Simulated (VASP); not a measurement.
## Quasiparticle energies of GaP in VASP

Wanted: how far GW moves the Kohn-Sham levels of GaP. The cell is of the wurtzite type, one of the forms listed for this formula. The start is a computed cell from the Materials Project.

Program: VASP 6.6.1. Level of theory: LDA; plane waves and PAW (Ga_d_GW, P_GW), in the first sound run; inputs show where later runs differ. Results are calculated unless marked as measured.

### Step 1. The starting structure

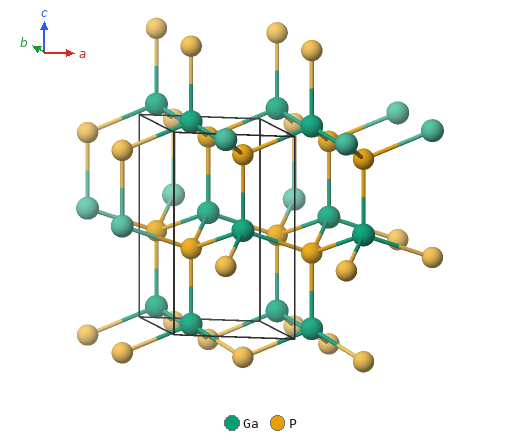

The cell as given, slightly off an axis (gallium teal, phosphorus orange). 2×2×1 cells are drawn. Some periodic images of atoms are drawn too.

### Step 2. Ground state, k-mesh 3×3×2

The orbitals come from a self-consistent LDA run with a tight EDIFF and a narrow smearing. KPOINTS_OPT adds the bands along a path, which shows whether the mesh holds the band edges.

INCAR reads:

```
SYSTEM = GaP
PREC = Accurate
ENCUT = 430
EDIFF = 1E-08
NELM = 100
ISMEAR = 0
SIGMA = 0.01
LREAL = .FALSE.
ALGO = Normal
GGA = CA
NBANDS = 24
LORBIT = 11
LWAVE = .TRUE.
LCHARG = .FALSE.
KPAR = 2
```

POSCAR reads:

```
GaP
1.0
    3.8417188846      0.0000000000      0.0000000000
   -1.9208594423      3.3270261483      0.0000000000
    0.0000000000      0.0000000000      6.3329327300
Ga P
2 2
Direct
    0.6666666700      0.3333333300      0.5000544900
    0.3333333300      0.6666666700      0.0000544900
    0.6666666700      0.3333333300      0.8739455100
    0.3333333300      0.6666666700      0.3739455100
```

KPOINTS reads:

```
Automatic mesh
0
Gamma
3 3 2
0 0 0
```

KPOINTS_OPT reads:

```
Line mode
12
Line-mode
Reciprocal
  0.00000000   0.00000000   0.00000000 GAMMA
  0.50000000   0.00000000   0.00000000 M

  0.50000000   0.00000000   0.00000000 M
  0.33333333   0.33333333   0.00000000 K

  0.33333333   0.33333333   0.00000000 K
  0.00000000   0.00000000   0.00000000 GAMMA

  0.00000000   0.00000000   0.00000000 GAMMA
  0.00000000   0.00000000   0.50000000 A

  0.00000000   0.00000000   0.50000000 A
  0.50000000   0.00000000   0.50000000 L

  0.50000000   0.00000000   0.50000000 L
  0.33333333   0.33333333   0.50000000 H

  0.33333333   0.33333333   0.50000000 H
  0.00000000   0.00000000   0.50000000 A

  0.50000000   0.00000000   0.50000000 L
  0.50000000   0.00000000   0.00000000 M

  0.33333333   0.33333333   0.00000000 K
  0.33333333   0.33333333   0.50000000 H
```

PAW data sets: Ga_d_GW and P_GW (LDA family, release 64).

Launch:

```bash
mpirun -np 8 vasp_std
```

What it wrote:

```text
[banner, memory and clock lines left out]
running    8 mpi-ranks, on    1 nodes
 distrk:  each k-point on    4 cores,    2 groups
 distr:  one band on    1 cores,    4 groups

 POSCAR found type information on POSCAR GaP
 POSCAR found :  2 types and       4 ions
|                                                                             |
|           W    W    AA    RRRRR   N    N  II  N    N   GGGG   !!!           |
|           W    W   A  A   R    R  NN   N  II  NN   N  G    G  !!!           |
|           W    W  A    A  R    R  N N  N  II  N N  N  G       !!!           |
|           W WW W  AAAAAA  RRRRR   N  N N  II  N  N N  G  GGG   !            |
|           WW  WW  A    A  R   R   N   NN  II  N   NN  G    G                |
|           W    W  A    A  R    R  N    N  II  N    N   GGGG   !!!           |
|                                                                             |
|     For optimal performance we recommend to set                             |
|       NCORE = 2 up to number-of-cores-per-socket                            |
|     NCORE specifies how many cores store one orbital (NPAR=cpu/NCORE).      |
|     This setting can greatly improve the performance of VASP for DFT.       |
|     The default, NCORE=1 might be grossly inefficient on modern             |
|     multi-core architectures or massively parallel machines. Do your        |
|     Unfortunately you need to use the default for GW and RPA                |
|     calculations (for HF NCORE is supported but not extensively tested      |
|     yet).                                                                   |
|                                                                             |

 LDA part: xc-table for (Slater(with rela. corr.)+CA(PZ))
 , standard interpolation
 POSCAR, INCAR and KPOINTS ok, starting setup
 FFT: planning ... GRIDC
 FFT: planning ... GRID_SOFT
 FFT: planning ... GRID
 WAVECAR not read
 entering main loop
       N       E                     dE             d eps       ncg     rms          rms(c)
DAV:   1     0.319695981667E+03    0.31970E+03   -0.16727E+04   288   0.170E+03
DAV:   2     0.905082820342E+01   -0.31065E+03   -0.30362E+03   344   0.442E+02
DAV:   3    -0.195369478223E+02   -0.28588E+02   -0.28163E+02   376   0.194E+02
DAV:   4    -0.210132377453E+02   -0.14763E+01   -0.14757E+01   456   0.458E+01
DAV:   5    -0.210551326825E+02   -0.41895E-01   -0.41894E-01   512   0.655E+00    0.693E+00
DAV:   6    -0.204239852296E+02    0.63115E+00   -0.12861E+00   424   0.187E+01    0.384E+00
DAV:   7    -0.203119913780E+02    0.11199E+00   -0.39109E-01   376   0.401E+00    0.127E+00
DAV:   8    -0.203023079495E+02    0.96834E-02   -0.25478E-02   464   0.133E+00    0.161E-01
DAV:   9    -0.203021982729E+02    0.10968E-03   -0.22863E-03   432   0.539E-01    0.494E-02
DAV:  10    -0.203022548368E+02   -0.56564E-04   -0.79416E-05   400   0.638E-02    0.954E-03
DAV:  11    -0.203022591853E+02   -0.43485E-05   -0.86160E-06   512   0.189E-02    0.302E-03
DAV:  12    -0.203022594068E+02   -0.22154E-06   -0.61236E-07   424   0.641E-03    0.628E-04
DAV:  13    -0.203022593985E+02    0.83346E-08   -0.74997E-08   384   0.213E-03
   1 F= -.20302259E+02 E0= -.20302259E+02  d E =-.498051E-46
 Start KPOINTS_OPT (optional k-point list driver)
k-point batch [1-6\108]
       N       E                     dE             ncg
DAV:   1     0.825902679415E+03   -0.22630E+03      288
DAV:   2    -0.101389254792E+04   -0.18398E+04      320
DAV:   3    -0.125859815085E+04   -0.24471E+03      384
DAV:   4    -0.127103457401E+04   -0.12436E+02      376
DAV:   5    -0.127185787387E+04   -0.82330E+00      512
DAV:   6    -0.127186656131E+04   -0.86874E-02      424
DAV:   7    -0.127186695694E+04   -0.39563E-03      504
DAV:   8    -0.127186697862E+04   -0.21677E-04      424
DAV:   9    -0.127186698030E+04   -0.16756E-05      504
DAV:  10    -0.127186698035E+04   -0.56260E-07      376
DAV:  11    -0.127186698036E+04   -0.38594E-08      304
[...]
k-point batch [103-108\108]
       N       E                     dE             ncg
DAV:   1     0.614953271967E+03   -0.62368E+04      288
DAV:   2    -0.119368116824E+04   -0.18086E+04      336
DAV:   3    -0.137831035157E+04   -0.18463E+03      376
DAV:   4    -0.138714481111E+04   -0.88345E+01      424
DAV:   5    -0.138772766847E+04   -0.58286E+00      520
DAV:   6    -0.138773308241E+04   -0.54139E-02      464
DAV:   7    -0.138773330686E+04   -0.22445E-03      472
DAV:   8    -0.138773331702E+04   -0.10158E-04      480
DAV:   9    -0.138773331761E+04   -0.59375E-06      472
DAV:  10    -0.138773331765E+04   -0.39293E-07      416
DAV:  11    -0.138773331765E+04   -0.33181E-08      288
 writing wavefunctions
```

It took 40 s on 8 MPI ranks of AMD EPYC 7R43, shared host; peak memory 0.95 GiB.

The logs omit lines about the potential files and the build; timing stands in the text.

OUTCAR, selected parts (step 2):

```text
ion  position               nearest neighbor table
   1  0.667  0.333  0.500-   4 2.36   4 2.36   4 2.36   3 2.37
   2  0.333  0.667  0.000-   3 2.36   3 2.36   3 2.36   4 2.37
   3  0.667  0.333  0.874-   2 2.36   2 2.36   2 2.36   1 2.37
   4  0.333  0.667  0.374-   1 2.36   1 2.36   1 2.36   2 2.37

  LATTYP: Found a hexagonal cell.
 ALAT       =     3.8417188846
 C/A-ratio  =     1.6484633364

 Subroutine GETGRP returns: Found 12 space group operations
 (whereof  6 operations were pure point group operations)

The static configuration has the point symmetry C_3v.
 The point group associated with its full space group is C_6v.

 Found      6 irreducible k-points:

   k-points           NKPTS =      6   k-points in BZ     NKDIM =      6   number of bands    NBANDS=     24

   dimension x,y,z NGX =    28 NGY =   28 NGZ =   48
   dimension x,y,z NGXF=    56 NGYF=   56 NGZF=   96

   ENCUT  =  430.0 eV  31.60 Ry    5.62 a.u.   6.50  6.50 10.71*2*pi/ulx,y,z

   NELECT =      36.0000    total number of electrons

 k-points in reciprocal lattice and weights: Automatic mesh
   0.00000000  0.00000000  0.00000000       0.056
   0.33333333  0.00000000  0.00000000       0.333
   0.33333333  0.33333333  0.00000000       0.111
   0.00000000  0.00000000  0.50000000       0.056
   0.33333333  0.00000000  0.50000000       0.333
   0.33333333  0.33333333  0.50000000       0.111

 average (electrostatic) potential at core
       1 -66.8957       2 -66.8957       3 -75.0538       4 -75.0538

 E-fermi :   4.4345

 k-point     1 :       0.0000    0.0000    0.0000
  band No.  band energies     occupation
    ...
     14       3.0685      2.00000
     15       3.0685      2.00000
     16       4.1361      2.00000
     17       4.3349      2.00000
     18       4.3349      2.00000
     19       5.4862      0.00000
     20       5.9653      0.00000
     21       7.8279      0.00000
     22       7.8279      0.00000
     23       8.1930      0.00000
    ...

 k-point     2 :       0.3333    0.0000    0.0000
  band No.  band energies     occupation
    ...
     14      -0.2351      2.00000
     15       0.0177      2.00000
     16       1.8250      2.00000
     17       2.6355      2.00000
     18       3.3588      2.00000
     19       5.8947      0.00000
     20       7.2019      0.00000
     21       8.2548      0.00000
     22       8.8856      0.00000
     23       9.1399      0.00000
    ...

 k-point     3 :       0.3333    0.3333    0.0000
  band No.  band energies     occupation
    ...
     14      -1.9090      2.00000
     15      -0.4524      2.00000
     16       1.1388      2.00000
     17       1.1388      2.00000
     18       1.3945      2.00000
     19       6.3384      0.00000
     20       9.2112      0.00000
     21       9.2112      0.00000
     22      10.9701      0.00000
     23      11.0856      0.00000
    ...

  Total       -0.5069115     -0.5069115     -1.9884293      0.0000000      0.0000000      0.0000000
  in kB      -10.0335825    -10.0335825    -39.3580937      0.0000000      0.0000000      0.0000000
  external PRESSURE =     -19.8084196 kB  Pullay stress =       0.0000000 kB

  energy-cutoff  :      430.00
  volume of cell :       80.94
      direct lattice vectors                 reciprocal lattice vectors
     3.841718885  0.000000000  0.000000000     0.260300150  0.150284361  0.000000000
    -1.920859442  3.327026148  0.000000000     0.000000000  0.300568723  0.000000000
     0.000000000  0.000000000  6.332932730     0.000000000  0.000000000  0.157904725

 POSITION                                       TOTAL-FORCE (eV/Angst)
 -----------------------------------------------------------------------------------
      1.92086      1.10901      3.16681         0.000000     -0.000000      0.030094
     -0.00000      2.21802      0.00035         0.000000      0.000000      0.030094
      1.92086      1.10901      5.53464        -0.000000      0.000000     -0.030094
     -0.00000      2.21802      2.36817        -0.000000     -0.000000     -0.030094
 -----------------------------------------------------------------------------------
    total drift:                               -0.000011      0.000007     -0.000178

  FREE ENERGIE OF THE ION-ELECTRON SYSTEM (eV)
  ---------------------------------------------------
  free  energy   TOTEN  =       -20.3022593985 eV

  energy  without entropy=      -20.3022593985  energy(sigma->0) =      -20.30225940

 total charge
# of ion       s       p       d       tot
------------------------------------------
    1        0.850   0.871   9.964  11.685
    2        0.850   0.871   9.964  11.685
    3        1.105   1.744   0.045   2.894
    4        1.105   1.744   0.045   2.894
--------------------------------------------------
tot          3.911   5.230  20.017  29.158

[... 3 further parts left out ...]
```

Numbers from this step:

- free energy (TOTEN): -20.30 eV
- Fermi energy: 4.434 eV
- pressure: -1.981 GPa
- least gap on mesh and path: 1.151 eV
- least direct gap on mesh and path: 1.151 eV

The highest empty bands on the path are converged less tightly, to about 0.1 eV. Electronic bands along the path, in eV, zero at the valence-band top; v1 is the highest filled band, c1 the lowest empty one:

```csv
point,v4,v3,v2,v1,c1,c2,c3,c4
Γ,-1.27,-0.20,0.00,0.00,1.15,1.63,3.49,3.49
M,-4.29,-2.80,-2.55,-1.23,1.32,2.70,3.64,4.50
K,-4.79,-3.20,-3.20,-2.94,2.00,4.88,4.88,6.64
Γ,-1.27,-0.20,0.00,0.00,1.15,1.63,3.49,3.49
A,-0.72,-0.72,-0.72,-0.72,1.93,1.93,4.27,4.27
L,-2.23,-2.23,-2.15,-2.15,1.49,1.49,2.86,2.86
H,-4.05,-4.05,-1.78,-1.78,2.31,2.31,4.62,4.62
A,-0.72,-0.72,-0.72,-0.72,1.93,1.93,4.27,4.27
jump to L,-2.23,-2.23,-2.15,-2.15,1.49,1.49,2.86,2.86
M,-4.29,-2.80,-2.55,-1.23,1.32,2.70,3.64,4.50
jump to K,-4.79,-3.20,-3.20,-2.94,2.00,4.88,4.88,6.64
H,-4.05,-4.05,-1.78,-1.78,2.31,2.31,4.62,4.62
```

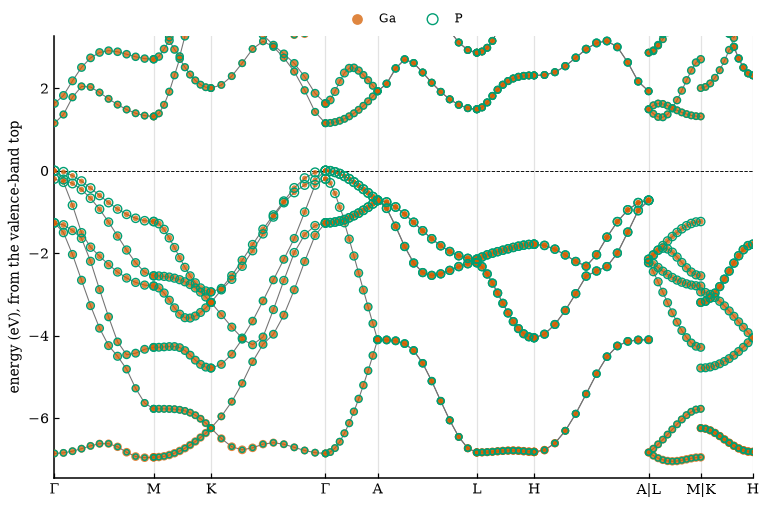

Electronic bands along the path; dots are coloured as in the legend, and their area grows with the weight.

The cell has a gap of 1.15 eV on mesh and path. Spin-orbit coupling is left out, which can shift or reorder these edges.

### Step 3. Empty bands, k-mesh 3×3×2

The next step needs empty bands that the ground-state run didn't converge, so the Hamiltonian is diagonalised exactly for NBANDS bands, in a single step. LOPTICS writes the k-derivatives of the orbitals (WAVEDER), which give the long-wavelength limit of the screening.

INCAR reads:

```
SYSTEM = GaP
PREC = Accurate
ENCUT = 430
ISMEAR = 0
SIGMA = 0.01
LREAL = .FALSE.
GGA = CA
NBANDS = 184
ALGO = Exact
NELM = 1
LWAVE = .TRUE.
LCHARG = .FALSE.
LOPTICS = .TRUE.
NEDOS = 1000
CSHIFT = 0.1
```

POSCAR is that of step 2.

KPOINTS is that of step 2.

Launch:

```bash
mpirun -np 8 vasp_std
```

What it wrote:

```text
[banner, memory and clock lines left out]
running    8 mpi-ranks, on    1 nodes
 distrk:  each k-point on    8 cores,    1 groups
 distr:  one band on    1 cores,    8 groups

 POSCAR found type information on POSCAR GaP
 POSCAR found :  2 types and       4 ions
 [... a notice as in an earlier step ...]

 LDA part: xc-table for (Slater(with rela. corr.)+CA(PZ))
 , standard interpolation
 found WAVECAR, reading the header
  number of bands has changed, file:    24 present:   184
  trying to continue reading WAVECAR, but it might fail
 POSCAR, INCAR and KPOINTS ok, starting setup
 FFT: planning ... GRIDC
 FFT: planning ... GRID_SOFT
 FFT: planning ... GRID
 reading WAVECAR
 random initialization beyond band           24
 the WAVECAR file was read successfully
 initial charge from wavefunction
 entering main loop
       N       E                     dE             d eps       ncg     rms          rms(c)
DIA:   1    -0.203022594005E+02   -0.20302E+02    0.00000E+00     0   0.000E+00
   1 F= -.20302259E+02 E0= -.20302259E+02  d E =-.438294E-27
 writing wavefunctions
 optical routines
 imaginary and real dielectric function
 recalculating local potential from charge density
 direction            1
 direction            2
 direction            3
```

Elapsed: 24 s, on 8 MPI ranks; peak memory 1.2 GiB.

From OUTCAR (step 3):

```text
 Found      6 irreducible k-points:

   k-points           NKPTS =      6   k-points in BZ     NKDIM =      6   number of bands    NBANDS=    184

   NELECT =      36.0000    total number of electrons

 E-fermi :   4.4095

 k-point     2 :       0.3333    0.0000    0.0000
  band No.  band energies     occupation
    ...
     14      -0.2351      2.00000
     15       0.0177      2.00000
     16       1.8251      2.00000
     17       2.6356      2.00000
     18       3.3588      2.00000
     19       5.8947      0.00000
     20       7.2019      0.00000
     21       8.2548      0.00000
     22       8.8856      0.00000
     23       9.1399      0.00000
    ...

 k-point     3 :       0.3333    0.3333    0.0000
  band No.  band energies     occupation
    ...
     14      -1.9090      2.00000
     15      -0.4524      2.00000
     16       1.1388      2.00000
     17       1.1388      2.00000
     18       1.3945      2.00000
     19       6.3384      0.00000
     20       9.2112      0.00000
     21       9.2112      0.00000
     22      10.9700      0.00000
     23      11.0855      0.00000
    ...

  Total       -0.5103397     -0.5103397     -1.9906237      0.0000000      0.0000000      0.0000000
  in kB      -10.1014394    -10.1014394    -39.4015302      0.0000000      0.0000000      0.0000000
  external PRESSURE =     -19.8681364 kB  Pullay stress =       0.0000000 kB

 POSITION                                       TOTAL-FORCE (eV/Angst)
 -----------------------------------------------------------------------------------
      1.92086      1.10901      3.16681        -0.000000      0.000000      0.030081
     -0.00000      2.21802      0.00035         0.000000     -0.000000      0.030081
      1.92086      1.10901      5.53464        -0.000000     -0.000000     -0.030081
     -0.00000      2.21802      2.36817        -0.000000     -0.000000     -0.030081
 -----------------------------------------------------------------------------------
    total drift:                               -0.000011      0.000007     -0.000073

  FREE ENERGIE OF THE ION-ELECTRON SYSTEM (eV)
  ---------------------------------------------------
  free  energy   TOTEN  =       -20.3022594005 eV

  energy  without entropy=      -20.3022594005  energy(sigma->0) =      -20.30225940

 plasma frequency squared (from intraband transitions) (eV^2)
  --------------------------------------------------------------------------------------
       0.000      -0.000       0.000
       0.000       0.000       0.000
       0.000       0.000       0.000

[... 10 parts as in an earlier step ...]

[... 3 further parts left out ...]
```

WAVECAR now holds 184 bands for 36 electrons. Its independent-particle dielectric tensor has xx, yy, zz = 26.5, 26.5, 15.1 on this mesh, which isn't tested for convergence in mesh or bands and lacks local fields.

[end of part 1 of 3]

[Lines on the potential files, build, host, timing and source positions are cut from VASP's logs without a mark.]

[Logs are printed without paths, hosts, clocks, repeated set-up lines and the standing remarks that a program may print on its own settings, such as how far it seeks lower states.]

[Hosts, paths, dates, database ids (printed as entryN), source tags and the programs' standing remarks are cut or masked in the printed files.]

[Pressures printed for these runs are not shown converged in the cutoff: they can be off by several GPa and have the wrong sign.]

[In band tables of VASP the shares of atoms and orbitals are scaled to a sum of 1 inside the atoms' spheres.]
